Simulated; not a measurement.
# LiScTl2Cl6: single-point calculation

- system: LiScTl2Cl6 (Fm-3m, 10 atoms in the cell)
- method: DFT r2SCAN, scalar-relativistic, plane waves, PAW, no spin polarisation

The structure derives from a Materials Project entry.

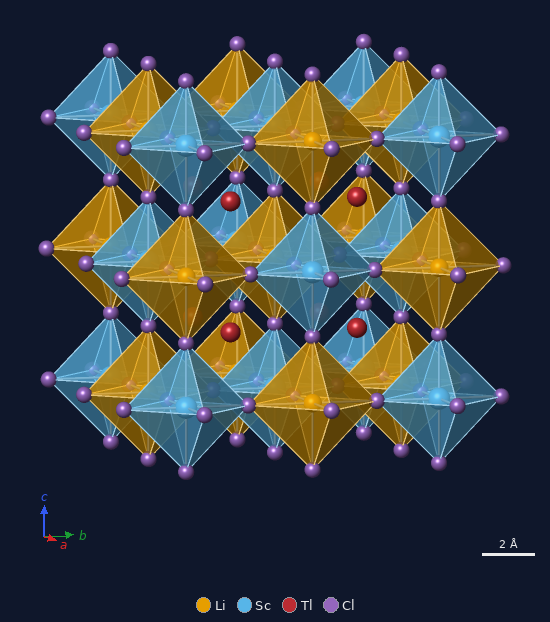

**Figure 1.** The structure (polyhedral view of the cell 4 times as large as that of the calculation, set on its symmetry axes, seen slightly off an axis; polyhedra are completed across the faces of the cell).

## Input
```yaml
crystal:
  lattice:
    - [0.0, 5.075076, 5.075076]
    - [5.075076, 0.0, 5.075076]
    - [5.075076, 5.075076, 0.0]
  atoms:
    - { symbol: Li, position: [0.5, 0.5, 0.5] }
    - { symbol: Sc, position: [0.0, 0.0, 0.0] }
    - { symbol: Tl, position: [0.25, 0.25, 0.25] }
    - { symbol: Tl, position: [0.75, 0.75, 0.75] }
    - { symbol: Cl, position: [0.754196, 0.245804, 0.245804] }
    - { symbol: Cl, position: [0.245804, 0.754196, 0.754196] }
    - { symbol: Cl, position: [0.245804, 0.754196, 0.245804] }
    - { symbol: Cl, position: [0.754196, 0.245804, 0.754196] }
    - { symbol: Cl, position: [0.245804, 0.245804, 0.754196] }
    - { symbol: Cl, position: [0.754196, 0.754196, 0.245804] }
basis:
  ecutwfc: 500
  fft_grid_basis: typed
kpoints:
  mp_grid: { grid: [4, 4, 4] }
hamiltonian:
  xc: r2scan
  pseudopotentials: { kind: paw }
scf:
  occupations: { method: gaussian, width: 0.05 }
output:
  forces: true
  stress: true
  eigenvalues: true
  bader: true
  write_density: true
  volumetric_format: npy
  elf: true
```

Run on 2 threads of Arm Neoverse N1, 98 GiB of memory available, shared host.

Run as:
```bash
dft run input.yaml --threads 2 --pin off --max-ram 4096MiB --backend cpu --events-out ev --progress --plain --runs-dir out
```

## What the program printed
```
Engine: dft, aarch64-unknown-linux-gnu
Pseudopotentials: kind: paw
Pseudopotential: Li, paw, valence charge 3, recommended cutoff 500 eV (meta_gga), Li.paw
Pseudopotential: Sc, paw, valence charge 11, recommended cutoff 500 eV (meta_gga), Sc.paw
Pseudopotential: Tl, paw, valence charge 13, recommended cutoff 500 eV (meta_gga), Tl.paw
Pseudopotential: Cl, paw, valence charge 7, recommended cutoff 500 eV (meta_gga), Cl.paw
Functional definition: r2SCAN
  parameter k0 = 0.174
  parameter k1 = 0.065
  parameter a1 = 4.9479
  exchange = r2scan_x(k0 = k0, k1 = k1, a1 = a1)
  correlation = r2scan_c
Crystal: 10 atoms, lattice volume = 261.431 Å³
Basis set: ecut = 500 eV, 6615 PW (Γ), exchange–correlation on 216×216×216 points (64 copies of the dense FFT grid, shifted against one another)
Bands: 51, of which v1, the nominal top of the filled ones, is band 41 counted from 1 (40 counted from 0)
Symmetry: 48 space group operations
Space group: Fm-3m (ITA 225), of the structure as read, at distance tolerance 6.4e-5 Å
k-points: 8 of 64
Non-local potential: Li, projectors of the file, l = 0: 3, l = 1: 2, l = 2: 1
Non-local potential: Sc, projectors of the file, l = 0: 3, l = 1: 2, l = 2: 3, l = 3: 1
Non-local potential: Tl, projectors of the file, l = 0: 2, l = 1: 2, l = 2: 2, l = 3: 1
Non-local potential: Cl, projectors of the file, l = 0: 2, l = 1: 2, l = 2: 2
PAW form: soft (Blöchl's): semilocal exchange-correlation on the pseudo side does not see the compensation charge
PAW frozen core: Sc, regenerated for the run's functional (the file was generated under x = pbe(κ = 0.804, μ = 0.2195149727645171), c = pbe(β = 0.06672455060314922))
PAW frozen core: Tl, regenerated for the run's functional (the file was generated under x = pbe(κ = 0.804, μ = 0.2195149727645171), c = pbe(β = 0.06672455060314922))
PAW frozen core: Cl, regenerated for the run's functional (the file was generated under x = pbe(κ = 0.804, μ = 0.2195149727645171), c = pbe(β = 0.06672455060314922))
PAW one-centre angular grid: Li, 302 points (default); XC on 327 of its mesh's 2665 points in the sphere
PAW one-centre angular grid: Sc, 590 points (default); XC on 160 Gauss nodes
PAW one-centre angular grid: Tl, 590 points (default); XC on 160 Gauss nodes
PAW one-centre angular grid: Cl, 302 points (default); XC on 160 Gauss nodes
Initial density: superposition of atomic densities (neutral atoms: chi_scale 0, normalization atom), corrected by the library's trained network
Initial wavefunctions: pseudopotential atomic-orbital guess
Functional: x = r2scan, c = r2scan; τ floored in thin density (d = 2e-4 eV/Å³)
SCF iter   1: F=—  HF=-31782.993927 eV  |F-HF|=—  |Δ(HF+E_count)|=         —  Δρ=6.70e-3  dr2=1.38e-1  dr2_τ=2.32e-2  ethr=1.77e-3  ⟨swp⟩=7.4  Hψ=1649  notcnv=0  defer=2
preconditioner: auto → Resta (q_TF=auto, 2.249 Å⁻¹)  ε∞=4.0  [insulator: Δε(μ)=4.437 eV  Ē_g=11.302 eV  σ=0.050 eV  W_gap=1.00  n_scr=58 (ndim 8)  ℏωp=19.5 eV  f_vac=0.015  D(μ)=0.00/eV (n_scr^D=0)  ε∞_Penn≈4.0]
SCF iter   2: F=—  HF=-31783.018906 eV  |F-HF|=—  |Δ(HF+E_count)|=   2.50e-2  Δρ=2.58e-3  dr2=1.24e-2  dr2_τ=1.57e-3  ethr=1.68e-4  ⟨swp⟩=3.0  Hψ=869  notcnv=0  defer=35
SCF iter   3: F=—  HF=-31783.017243 eV  |F-HF|=—  |Δ(HF+E_count)|=   1.66e-3  Δρ=7.93e-4  dr2=9.37e-4  dr2_τ=7.32e-5  ethr=1.51e-5  ⟨swp⟩=2.0  Hψ=649  notcnv=0  defer=35
SCF iter   4: F=—  HF=-31783.017431 eV  |F-HF|=—  |Δ(HF+E_count)|=   1.88e-4  Δρ=1.39e-4  dr2=4.38e-5  dr2_τ=7.12e-6  ethr=1.14e-6  ⟨swp⟩=2.1  Hψ=596  notcnv=0  defer=35
SCF iter   5: F=—  HF=-31783.017360 eV  |F-HF|=—  |Δ(HF+E_count)|=   7.08e-5  Δρ=2.78e-5  dr2=2.46e-6  dr2_τ=2.05e-7  ethr=5.34e-8  ⟨swp⟩=2.0  Hψ=616  notcnv=0  defer=35
SCF iter   6: F=—  HF=-31783.017361 eV  |F-HF|=—  |Δ(HF+E_count)|=   3.34e-7  Δρ=8.08e-6  dr2=2.15e-7  dr2_τ=2.56e-8  ethr=3.01e-9  ⟨swp⟩=2.0  Hψ=682  notcnv=0  defer=35
SCF iter   7: F=-31783.017361 eV  HF=-31783.017361 eV  |F-HF|=1.83e-9  |Δ(HF+E_count)|=   6.72e-9  Δρ=1.63e-6  dr2=1.39e-8  dr2_τ=3.97e-10  ethr=1.22e-10  ⟨swp⟩=9.2  Hψ=1641  notcnv=0
SCF 1 converged in 7 iterations: F = -31783.017361 eV  dr2 = 1.39e-8
  greatest PAW one-centre occupation: 0.999 electrons in one spin orbital (limit 2), on the Li atom at site 0 (counted from 0), in its partial waves of l = 0
SCF converged after 7 iterations
Free energy (F): -31783.017361 eV
Harris-Foulkes:  -31783.017361 eV  (|F-HF|=1.83e-9)
Internal energy: -31783.017361 eV  (E = F + TS)
E sigma→0 (E₀):  -31783.017361 eV
Fermi energy:    4.493196 eV
--- Per-component energies (eV) ---
  E_band       = -569.191101
  E_kinetic    = 1909.771872
  E_local      = -4800.005806  (includes V_loc(G=0)·N_el)
  E_nonlocal   = 850.244502
  E_hartree    = 1665.975282
  E_xc         = -1175.557946
  E_vxc        = -1281.735111  (∫ρ·V_xc dr)
  E_paw        = -25361.310349  (= ΣΔE_a)
  E_vpaw       = -656.771091  (= ΣTr[D̂ρ^β])
  E_aug_tail   = 0.000159  (compensation charges beyond the density's cutoff)
  E_vtau       = 77.352896  (kinetic-family band-sum trace: ∫τ·v_τ [+ j·A + Jᵃ·Aᵃ] dr)
  E_ewald      = -4873.157663
  E_core_change = 1.022589  (= ΣΔE_core)
  E_smearing   = -0.000000  (= −TS)
  E_closure    = -0.000000  (closes the sum)
  Σ components = -31783.017361   (vs F -31783.017361, Δ=0.00e0)
--- Forces (eV/Å), atoms counted from 1 ---
  atom   1  Li     0.00000000    -0.00000000     0.00000000
  atom   2  Sc    -0.00000000    -0.00000000    -0.00000000
  atom   3  Tl    -0.00000000     0.00000000    -0.00000000
  atom   4  Tl     0.00000000     0.00000000    -0.00000000
  atom   5  Cl    -0.03933727    -0.00000000    -0.00000000
  atom   6  Cl     0.03933727    -0.00000000     0.00000000
  atom   7  Cl     0.00000000    -0.03933727    -0.00000000
  atom   8  Cl     0.00000000     0.03933727     0.00000000
  atom   9  Cl     0.00000000    -0.00000000    -0.03933727
  atom  10  Cl    -0.00000000    -0.00000000     0.03933727
  max |Σ_I F_I| component: 2.08e-17 eV/Å
--- Stress (GPa, compression-positive) ---
       -1.089740      -0.000000       0.000000
       -0.000000      -1.089740       0.000000
        0.000000       0.000000      -1.089740
  P = ⅓ Tr σ = -1.0897 GPa (-10.897 kbar)
--- Band table (eV; the first three rows and the last of 8) ---
  k-point 0: bands = ["-47.9385", "-42.8556", "-25.5440", "-25.5440", "-25.5440", "-11.6012", "-11.0397", "-11.0397", "-11.0397", "-10.9331", "-10.9331", "-6.8498", "-6.8498", "-6.8454", "-6.8454", "-6.8454", "-6.8392", "-6.8392", "-6.8320", "-6.8320", "-6.8320", "-1.0681", "-0.3515", "-0.2747", "-0.0743", "-0.0743", "-0.0743", "-0.0401", "-0.0401", "-0.0401", "0.7551", "0.7551", "1.6913", "1.6913", "1.6913", "1.9464", "1.9464", "1.9464", "2.4053", "2.4053", "2.4053", "6.5749", "6.5749", "6.5749", "8.4160", "8.4160", "9.2919", "9.2919", "9.2919", "9.5750", "9.5750"]
  k-point 1: bands = ["-47.9385", "-42.8556", "-25.5440", "-25.5440", "-25.5440", "-11.5325", "-11.1161", "-11.0339", "-11.0339", "-10.9381", "-10.9381", "-6.8523", "-6.8523", "-6.8479", "-6.8458", "-6.8458", "-6.8443", "-6.8443", "-6.8389", "-6.8366", "-6.8366", "-0.9611", "-0.8236", "-0.7389", "0.0059", "0.0059", "0.1542", "0.1542", "0.1934", "0.7577", "0.7577", "0.9005", "1.4890", "1.4890", "1.7820", "1.9164", "1.9456", "1.9456", "2.2394", "2.2394", "2.2935", "6.6096", "6.6753", "6.6753", "8.2251", "8.2251", "8.3888", "8.5013", "9.0627", "9.0627", "9.1355"]
  k-point 2: bands = ["-47.9385", "-42.8556", "-25.5440", "-25.5439", "-25.5439", "-11.4176", "-11.2387", "-11.0274", "-11.0274", "-10.9439", "-10.9439", "-6.8539", "-6.8539", "-6.8536", "-6.8536", "-6.8485", "-6.8476", "-6.8423", "-6.8423", "-6.8415", "-6.8415", "-1.1521", "-1.0303", "-0.3846", "-0.0532", "0.0882", "0.0882", "0.5596", "0.5596", "0.6209", "0.6209", "1.2115", "1.2115", "1.6092", "1.9305", "1.9633", "1.9931", "1.9931", "2.0315", "2.0315", "2.0913", "6.6071", "6.7736", "6.7736", "7.5928", "7.7882", "8.0816", "8.0816", "8.8593", "8.8593", "8.8651"]
  k-point 7: bands = ["-47.9385", "-42.8556", "-25.5440", "-25.5440", "-25.5440", "-11.3567", "-11.2199", "-11.0541", "-11.0541", "-10.9849", "-10.9346", "-6.8595", "-6.8595", "-6.8552", "-6.8552", "-6.8502", "-6.8495", "-6.8453", "-6.8437", "-6.8415", "-6.8415", "-1.1844", "-1.1844", "-0.2856", "-0.2743", "0.4386", "0.4398", "0.4398", "0.6919", "0.9197", "0.9522", "0.9522", "1.4645", "1.4987", "1.6210", "1.6210", "1.6636", "1.9852", "1.9852", "2.1272", "2.1272", "6.8079", "6.8079", "6.9456", "7.6270", "7.6888", "7.9077", "8.1681", "8.2994", "8.4128", "8.4811"]
--- Bader charges: 10 sites ---
  site symbol  charge [e]  shift [e]
     0     Li      0.9225     0.0004
     1     Sc      2.0269     0.0006
     2     Tl      0.8208     0.0000
     3     Tl      0.8208     0.0000
     4     Cl     -0.7652     0.0000
     5     Cl     -0.7651     0.0000
     6     Cl     -0.7652     0.0000
     7     Cl     -0.7651     0.0000
     8     Cl     -0.7652     0.0000
     9     Cl     -0.7652     0.0000
  estimated error of the sums over rays = 4.8e-4 e
```

## Summary

```csv
quantity,value
outcome,converged
space group (tolerance 0.01 Å),Fm-3m (225)
electrons treated,82
free energy,−31783.0174 eV
Fermi energy,4.493 eV
gap on the k-point mesh,4.16 eV
pressure,−1.09 GPa
largest force (length of the vector),0.039 eV/Å
wall time,55 s (CPU time 1.8 min)
peak memory,1.3 GiB
```

## Notes

Spin–orbit coupling is left out, which matters for Tl.
